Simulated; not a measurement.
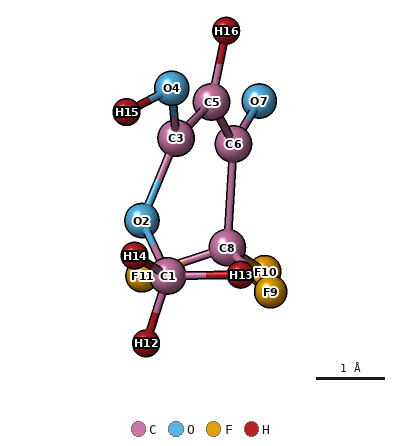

Figure 1. The structure as given in the input (ball-and-stick view, seen at an oblique angle; atoms are numbered from 1 in the order of the input). Bond lengths as drawn: C–C 1.35 to 1.56 Å, C–F 1.32 to 1.34 Å, C–H 1.08 to 1.09 Å, C–O 1.21 to 1.43 Å and H–O 0.96 Å.

Run report: C5H5F3O3, single-point calculation

- system: C5H5F3O3, SMILES COC(O)=CC(=O)C(F)(F)F
- method: RKS B2GP-PLYP/def2-SVP

The geometry comes from this level: PBE0-D4/def2-TZVP. Figures and captions count atoms from 1; the log counts them from 0 in places.

Log:
```
Functional definition: B2GP-PLYP
  name "B2GP-PLYP"
  cite "Karton, Tarnopolsky, Lamère, Schatz & Martin, J. Phys. Chem. A 112, 12868 (2008) doi:10.1021/jp801805p"
  cite "Becke, Phys. Rev. A 38, 3098 (1988) doi:10.1103/PhysRevA.38.3098"
  cite "Lee, Yang & Parr, Phys. Rev. B 37, 785 (1988) doi:10.1103/PhysRevB.37.785"
  parameter a = 0.65
  parameter c = 0.36
  exchange = (1 - a)*b88_x + a*exact_x
  correlation = (1 - c)*lyp_c + c*(mp2_os + mp2_ss)
4308 factors; integrals over basis functions are off by at most 2.2e-8 eV
mean field evaluation 1: about -19492.9122 eV, gradient 6.5e1 eV
mean field evaluation 2: about -19493.1094 eV, gradient 6.5e1 eV
mean field evaluation 4: about -19500.9180 eV, gradient 1.0e1 eV
mean field evaluation 8: about -19501.1479 eV, gradient 7.8e-1 eV
mean field evaluation 16: about -19501.1504 eV, gradient 3.1e-4 eV
mean field -19501.15038431 eV, -716.6540582690 hartree, gradient 3.8e-8 eV, S^2 0.000000; 0 other end points of the search recorded, 0 dependent functions left out
11 core orbitals not correlated: weight in the atoms' cores, before any rotation towards them, 1.000 or more for the frozen orbitals, at most 0.000 for the correlated occupied ones
reference -19501.15040470 eV, -716.6540590183 hartree; 32, 32 occupied and 136, 136 virtual orbitals, 4308 factors
second order -54.64794482 eV of doubles, -0.00000000 eV of singles
the calculation of the forces begins
mean field evaluation 32: about -19501.1504 eV, gradient 3.8e-8 eV
Total energy: -19520.82366484 eV, -717.3770379932 hartree
Atom 0 at     0.930717    -0.970440    -1.702232 Å, force     0.011197     0.116927     0.175986 eV/Å
Atom 1 at     0.752081     0.125034    -0.805604 Å, force     0.153803    -0.136868    -0.020867 eV/Å
Atom 2 at    -0.442180     0.704309    -0.765480 Å, force     0.019861     0.116915    -0.258369 eV/Å
Atom 3 at    -0.995450     1.035575    -1.938841 Å, force    -0.060698    -0.040455    -0.163702 eV/Å
Atom 4 at    -1.093337     1.007825     0.375207 Å, force    -0.086339     0.044382     0.076074 eV/Å
Atom 5 at    -0.797521     0.624574     1.735670 Å, force     0.405152    -0.347336     0.019875 eV/Å
Atom 6 at    -1.426238     1.055738     2.673545 Å, force    -0.272701     0.185648     0.434110 eV/Å
Atom 7 at     0.327756    -0.397952     2.062767 Å, force     0.063308     0.052218    -0.072467 eV/Å
Atom 8 at     0.214142    -1.513895     1.322750 Å, force    -0.018066     0.016866    -0.077021 eV/Å
Atom 9 at     0.263773    -0.760603     3.333195 Å, force    -0.046611     0.009563     0.072333 eV/Å
Atom 10 at     1.540681     0.120557     1.848477 Å, force    -0.053709     0.004448    -0.030320 eV/Å
Atom 11 at     1.869191    -1.435843    -1.411857 Å, force     0.159351    -0.105973     0.034447 eV/Å
Atom 12 at     0.114918    -1.687680    -1.596387 Å, force    -0.129792    -0.137463     0.018117 eV/Å
Atom 13 at     1.006899    -0.641172    -2.742471 Å, force    -0.000803     0.058790    -0.163702 eV/Å
Atom 14 at    -0.316400     1.079906    -2.621212 Å, force     0.034345     0.055725    -0.018305 eV/Å
Atom 15 at    -1.971934     1.631467     0.276871 Å, force    -0.178300     0.106614    -0.026191 eV/Å
Dipole moment:     0.344820    -0.216130    -1.316019 e Å
```

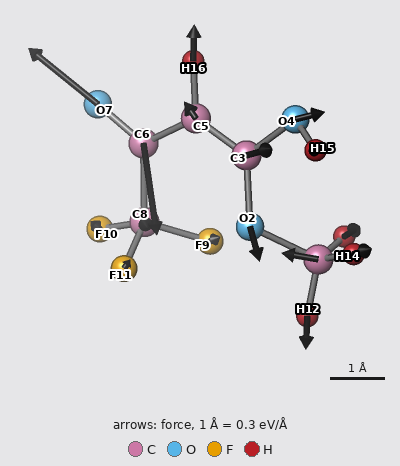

Figure 2. Forces on the atoms as black arrows (ball-and-stick view, seen at a tilt; atoms are numbered from 1 in the order of the input). The largest act on O7 (0.55 eV/Å); C6 (0.53 eV/Å); C3 (0.28 eV/Å); C1 (0.21 eV/Å), among others. The geometry is not a stationary point of this energy.

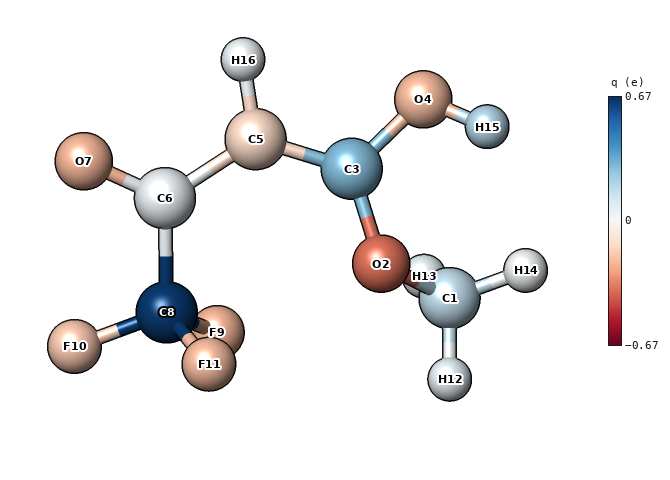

Figure 3. Mulliken charges, as the colour of each atom (ball-and-stick view, seen at a tilt; atoms are numbered from 1 in the order of the input; Mulliken charges depend strongly on the basis). By element: C −0.13 to +0.64, O −0.36 to −0.21, F −0.22 to −0.18 and H +0.03 to +0.20 e.

This output came from the following input.

Input file:
```yaml
crystal:
  periodic: [false, false, false]
  atoms:
    - {symbol: C, position_ang: [0.930717, -0.970440, -1.702232]}
    - {symbol: O, position_ang: [0.752081, 0.125034, -0.805604]}
    - {symbol: C, position_ang: [-0.442180, 0.704309, -0.765480]}
    - {symbol: O, position_ang: [-0.995450, 1.035575, -1.938841]}
    - {symbol: C, position_ang: [-1.093337, 1.007825, 0.375207]}
    - {symbol: C, position_ang: [-0.797521, 0.624574, 1.735670]}
    - {symbol: O, position_ang: [-1.426238, 1.055738, 2.673545]}
    - {symbol: C, position_ang: [0.327756, -0.397952, 2.062767]}
    - {symbol: F, position_ang: [0.214142, -1.513895, 1.322750]}
    - {symbol: F, position_ang: [0.263773, -0.760603, 3.333195]}
    - {symbol: F, position_ang: [1.540681, 0.120557, 1.848477]}
    - {symbol: H, position_ang: [1.869191, -1.435843, -1.411857]}
    - {symbol: H, position_ang: [0.114918, -1.687680, -1.596387]}
    - {symbol: H, position_ang: [1.006899, -0.641172, -2.742471]}
    - {symbol: H, position_ang: [-0.316400, 1.079906, -2.621212]}
    - {symbol: H, position_ang: [-1.971934, 1.631467, 0.276871]}
basis:
  gaussian: {orbitals: def2-SVP}
hamiltonian: {xc: {name: B2GP-PLYP}}
accuracy: high
output: {forces: true}
```

Launched with:
```bash
dft run in.yaml --threads 4 --pin off --events-out ev --progress --plain --max-ram 66560MiB --backend cpu
```

Key numbers:

| quantity | value |
| --- | --- |
| outcome | converged |
| total energy | −19520.8237 eV |
| mean-field energy | −19501.1504 eV |
| SCF solution under orbital rotations | stable |
| largest force (length of the vector) | 0.545 eV/Å |
| dipole moment | 6.62 D |
| hardware | 4 CPU threads, shared host |
| wall time | 38 s (CPU time 2.4 min) |
| peak memory | 1.5 GiB |

Hardware: 4 threads of AMD EPYC 7R13. The machine was shared, and the program was a development build.
